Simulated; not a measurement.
# Polarisability and absorbance of two-dimensional TiBr (model structure), part 2 of 2

Wanted: the polarisability per area and the absorbance of a TiBr (model structure) sheet. The cell was made here by substitution or stacking, whether or not such a phase is known.

DFT, PBE, plane-wave PAW, default files, scalar-relativistic, independent-particle optical response without local fields.

So far: Set-up; Relaxation.

### 3. Ground state and bands

First the ground state: is it a metal or has it a gap?

This step: DFT, PBE, plane-wave PAW, default files, scalar-relativistic, ground state.

The cell differs from the one that the last finished run ended in (c 35.902 → 20.790 Å).

Input file input.yaml:

```yaml
crystal:
  lattice:
    - [3.3048834522, 2.9e-09, 0.0]
    - [-1.6524417286, 2.8621130247, 0.0]
    - [0.0, 0.0, 20.79]
  atoms:
    - { symbol: Br, position: [0.0, 0.0, 0.3607413016] }
    - { symbol: Br, position: [0.3333333333, 0.6666666667, 0.6392586984] }
    - { symbol: Ti, position: [0.0, 0.0, 0.5525860815] }
    - { symbol: Ti, position: [0.3333333333, 0.6666666667, 0.4474139185] }
kpoints:
  mp_grid: { grid: [9, 9, 1] }
  band_path:
    path:
      - [0.0, 0.0, 0.0]
      - [0.5, 0.0, 0.0]
      - [0.33333333, 0.33333333, 0.0]
      - [0.0, 0.0, 0.0]
    npoints: 20
scf:
  occupations: { method: fermi_dirac, width: 0.05 }
  n_extra_bands: 8
hamiltonian:
  xc: pbe
  pseudopotentials: { kind: paw }
output:
  forces: true
  stress: true
  populations: true
  write_bands: true
```

The run is started by

```
$ dft run input.yaml --threads 4 --pin off --max-ram 8192MiB --backend cpu --events-out ev --progress --plain --runs-dir out
```

Numbers of over 12 decimals in the logs are rounded to 6 here.

Output:

```text
[...]
Crystal: 4 atoms, lattice volume = 196.652 Å³
Basis set: ecut = 420 eV, 3885 PW (Γ), exchange–correlation on 48×48×288 points (8 copies of the dense FFT grid, shifted against one another)
Bands: 27, of which v1, the nominal top of the filled ones, is band 19 counted from 1 (18 counted from 0)
Symmetry: 12 space group operations
[...]
k-points: 12 of 81
[...]
SCF iter   1: F=—  HF=-10568.652607 eV  |F-HF|=—  |Δ(HF+E_count)|=         —  Δρ=3.17e-3  dr2=5.46e-2  ethr=1.77e-3  ⟨swp⟩=9.1  Hψ=1805  notcnv=0
[...]
SCF iter   7: F=-10568.650595 eV  HF=-10568.650595 eV  |F-HF|=1.26e-8  |Δ(HF+E_count)|=   8.77e-8  Δρ=2.84e-6  dr2=2.33e-8  ethr=2.63e-10  ⟨swp⟩=9.8  Hψ=1463  notcnv=0
SCF 1 converged in 7 iterations: F = -10568.650595 eV  dr2 = 2.33e-8
[...]
NSCF: frozen V_eff on 61 k-points
SCF converged after 7 iterations
Free energy (F): -10568.650595 eV
[...]
Internal energy: -10568.623999 eV  (E = F + TS)
E sigma→0 (E₀):  -10568.637297 eV
Entropy (-TS):   -0.026596 eV (-6.649 meV/atom)
Fermi energy:    1.846352 eV
[...]
--- Forces (eV/Å), atoms counted from 1 ---
  atom   1  Br     0.00000000    -0.00000000     0.00177690
  atom   2  Br    -0.00000000     0.00000000    -0.00177690
  atom   3  Ti     0.00000000     0.00000000     0.00089795
  atom   4  Ti     0.00000000    -0.00000000    -0.00089795
  max |Σ_I F_I| component: 1.16e-17 eV/Å
--- Stress (GPa, compression-positive) ---
        0.010313       0.000000      -0.000000
        0.000000       0.010313       0.000000
       -0.000000       0.000000      -0.006921
  P = ⅓ Tr σ = 0.0046 GPa (0.046 kbar)
--- Band table (eV; the first three rows and the last of 12) ---
  k-point 0: bands = [... 15 lower, -0.5059, -0.4009, 0.7170, 2.0271, 2.0271, 2.6224, 2.6224, 2.6390, ... 4 higher]
  k-point 1: bands = [... 15 lower, -0.6497, -0.1957, 0.8229, 1.9050, 2.0643, 2.2022, 2.7193, 2.9017, ... 4 higher]
  k-point 2: bands = [... 15 lower, -0.9957, -0.1100, 0.9914, 1.6132, 1.9078, 2.2487, 3.0019, 3.1052, ... 4 higher]
  k-point 11: bands = [... 15 lower, -2.7432, 0.4956, 1.1667, 1.1667, 2.4672, 2.6338, 3.7807, 3.7807, ... 4 higher]
--- Löwdin populations: 4 sites ---
  site symbol       q [e]
     0     Br      7.1707
     1     Br      7.1707
     2     Ti     11.6502
     3     Ti     11.6502
  spilling = 0.009426 (of n_electrons = 38.000000)
```

Wall time 1.8 s (4 threads of Intel Xeon 6975P-C (Granite Rapids), shared host); peak memory 0.59 GiB.

This step gave:

```
free energy         : -10568.6506 eV
Fermi energy        : 1.846 eV
electrons           : 38
symmetry operations : 12
gap on the path     : 0 eV
```

There are states at the Fermi level within the smearing, so the occupations stay smeared and the carriers get a Drude term.

The electronic bands at the labelled points (eV, zero at the Fermi level; # counts the bands kept):

```
point     #6     #7     #8     #9   #10   #11   #12   #13
    Γ  -2.35  -2.25  -1.13   0.18  0.18  0.78  0.78  0.79
    M  -3.40  -1.32  -1.19  -1.08  0.58  0.82  2.00  2.08
    K  -4.59  -1.35  -0.68  -0.68  0.62  0.79  1.93  1.93
    Γ  -2.35  -2.25  -1.13   0.18  0.18  0.78  0.78  0.79
```

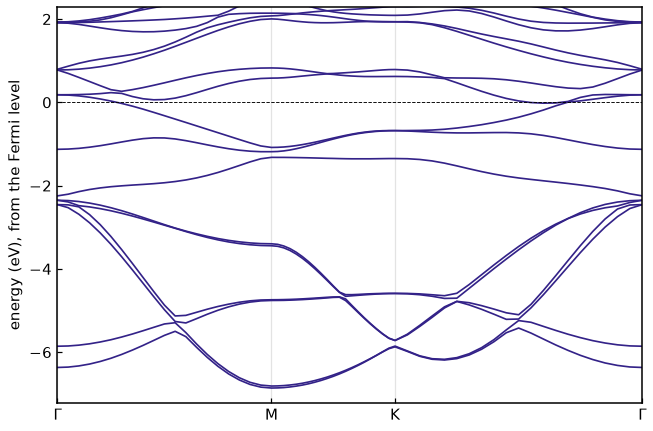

Electronic bands along the path.

### 4. Spectrum

The spectrum is a sum over vertical transitions between filled and empty bands at the fixed density, so many empty bands are needed.

This step: DFT, PBE, plane-wave PAW, default files, scalar-relativistic, independent-particle optical response without local fields.

input.yaml, the sections that differ from step 3:

```yaml
kpoints:
  mp_grid: { grid: [12, 12, 1] }
scf:
  occupations: { method: fermi_dirac, width: 0.05 }
output:
  optics:
    e_range: [0, 12]
    de: 0.05
    sigma: 0.1
    drude_damping: 0.03
    nscf_kmesh: { grid: [21, 21, 1] }
    bands: { spectra_wanted_up_to: 12 }
# crystal, hamiltonian: as in step 3
```

Output:

```text
[...]
Crystal: 4 atoms, lattice volume = 196.652 Å³
Basis set: ecut = 420 eV, 3885 PW (Γ)
Bands: 23, of which v1, the nominal top of the filled ones, is band 19 counted from 1 (18 counted from 0)
Symmetry: 12 space group operations
[...]
k-points: 19 of 144
[...]
SCF iter   1: F=—  HF=-10568.657097 eV  |F-HF|=—  |Δ(HF+E_count)|=         —  Δρ=3.13e-3  dr2=5.14e-2  ethr=1.77e-3  ⟨swp⟩=7.1  Hψ=2321  notcnv=0
[...]
SCF iter  10: F=-10568.652169 eV  HF=-10568.652169 eV  |F-HF|=1.82e-11  |Δ(HF+E_count)|=  9.09e-11  Δρ=2.95e-8  dr2=1.08e-12  ethr=1.00e-12  ⟨swp⟩=3.4  Hψ=1156  notcnv=0
SCF 1 converged in 10 iterations: F = -10568.652169 eV  dr2 = 1.08e-12
[...]
WARN: output.optics: on 2 of the rows wanted, those up to 12.000 eV, the energy-loss function is not bounded in the bands left out, and is left empty along some axis. In full: what the bands over the 64 summed would add to eps1, eps2 and the energy-loss function is held between a lower and an upper bound (7 Lanczos steps). eps1, eps2 and their loss function (loss_summed_bands) are given on every row as the summed ban [...]
SCF converged after 10 iterations
Free energy (F): -10568.652169 eV
[...]
Internal energy: -10568.628149 eV  (E = F + TS)
E sigma→0 (E₀):  -10568.640159 eV
Entropy (-TS):   -0.024019 eV (-6.005 meV/atom)
Fermi energy:    1.848459 eV
[...]
--- Band table (eV; the first three rows and the last of 19) ---
  k-point 0: bands = [... 15 lower, -0.5058, -0.4018, 0.7162, 2.0256, 2.0256, 2.6212, 2.6212, 2.6379]
  k-point 1: bands = [... 15 lower, -0.5885, -0.2344, 0.7784, 1.9538, 2.0431, 2.3106, 2.6761, 2.8551]
  k-point 2: bands = [... 15 lower, -0.8086, -0.1485, 0.9225, 1.7751, 2.0066, 2.1347, 2.8371, 2.9814]
  k-point 18: bands = [... 15 lower, -2.7431, 0.4942, 1.1651, 1.1651, 2.4659, 2.6327, 3.7796, 3.7796]
```

It took 23 s on 4 threads; peak memory 1.6 GiB; 88 s of CPU time.

Numbers from this step:

| Property | Result |
| --- | --- |
| strongest absorbance peak | 10.39 eV |
| peak absorbance | 23.44 % |
| bands summed | 64 |
| spectra valid up to | 18.30 eV |
| program's estimate of the k-sum error in Im epsilon | 0.3 % |
| electrons in the f-sum | 26.80 |

The absorbance of the free sheet, E ∥ x or y has structure finer than the step of the table below, so its rows give means over 0.5 eV, whole bins alone (the curve runs from 0.3 to 12 eV). Peaks (eV: height): 1.35: 18.4, 3.25: 20.3, 4.15: 13.6, 7.10: 13.5, 8.85: 16.5, 10.40: 23.4, 11.75: 15.2.

The absorbance of the free sheet, E ∥ x or y by photon energy; means over each step:

```
photon energy (eV)  absorbance of the free sheet, E ∥ x or y (%)
               1.0                                          8.76
               1.5                                          11.7
               2.0                                          5.24
               2.5                                          5.62
               3.0                                          13.4
               3.5                                          11.7
               4.0                                          11.7
               4.5                                          8.60
               5.0                                          7.76
               5.5                                          8.19
               6.0                                          8.02
               6.5                                          11.4
               7.0                                          12.6
               7.5                                          8.20
               8.0                                          8.03
               8.5                                          12.3
               9.0                                          14.5
               9.5                                          10.6
              10.0                                          18.9
              10.5                                          21.1
              11.0                                          19.3
              11.5                                          14.1
```

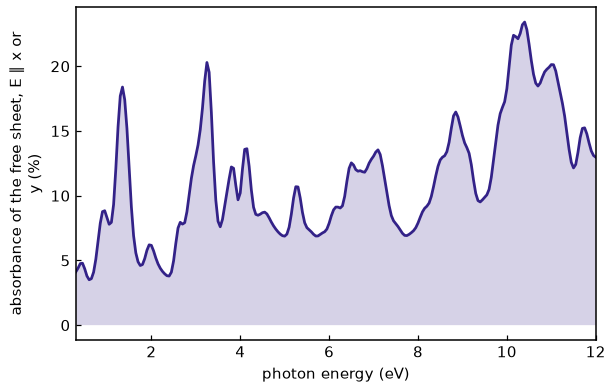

Absorbance of the free sheet, E ∥ x or y against photon energy.

The Im polarisability per area, E ∥ x or y has structure finer than the step of the table below, so its rows give means over 1 eV, whole bins alone (the curve runs from 0.3 to 12 eV). Peaks (eV: height): 0.9: 16.8, 1.4: 26.6, 3.2: 12.5, 10.4: 4.73.

Table of Im polarisability per area, E ∥ x or y by photon energy; means over each step:

```
photon energy (eV)  Im polarisability per area, E ∥ x or y (Å)
                 1                                        15.9
                 2                                        4.76
                 3                                        7.31
                 4                                        4.58
                 5                                        2.85
                 6                                        2.42
                 7                                        2.99
                 8                                        1.85
                 9                                        2.68
                10                                        3.53
                11                                        3.24
```

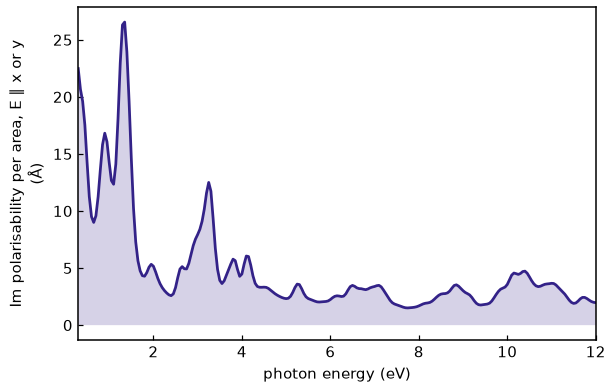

Im polarisability per area, E ∥ x or y, plotted against photon energy.

Re polarisability per area, E ∥ x or y against photon energy:

```
photon energy (eV)  Re polarisability per area, E ∥ x or y (Å)
                 1                                        6.77
                 2                                      -0.426
                 3                                        4.53
                 4                                       0.293
                 5                                      0.0546
                 6                                       0.918
                 7                                      0.0902
                 8                                       0.785
                 9                                      -0.183
                10                                        1.49
                11                                       -1.34
                12                                       -1.42
```

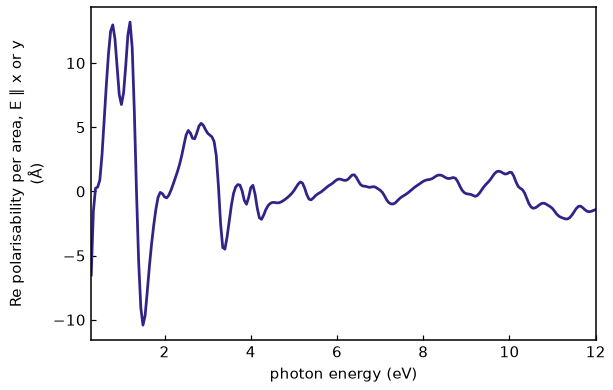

Re polarisability per area, E ∥ x or y, plotted against photon energy.

### 5. What came out

| Item | Value |
| --- | --- |
| gap on the path | 0 eV |
| strongest absorbance peak | 10.4 eV |
| peak absorbance | 23.4 % |

**Reading.** At this level (PBE, independent particles) the TiBr sheet is metallic or nearly so and absorbs 4.2 % of green light at normal incidence. In the base run the highest peak of the absorbance, the carriers’ rise at the lowest energies apart, is 23.4 % of normally incident light, at 10.39 eV (E ∥ x, up to 12 eV). The carriers' damping of 0.03 eV is typed, not computed; it shapes the response at the lowest energies. The run has no spin polarisation; magnetic order or correlation, untested here, could change the spectrum. In the base run the cell is 20.8 Å high, and the in-plane polarisability is (ε − 1) times that height over 4π; a run in another cell uses its own height. Bands touch or overlap by little at this level, so the carriers are few and their weight hangs on smearing, mesh and functional. The Fermi-Dirac width of 0.05 eV acts as an electron temperature of 580 K in the carriers' term.

[Logs are printed without paths, hosts, clocks, repeated set-up lines and the standing remarks that a program may print on its own settings, such as how far it seeks lower states.]

[Hosts, paths, dates, database ids (printed as entryN), source tags and the programs' standing remarks are cut or masked in the printed files.]
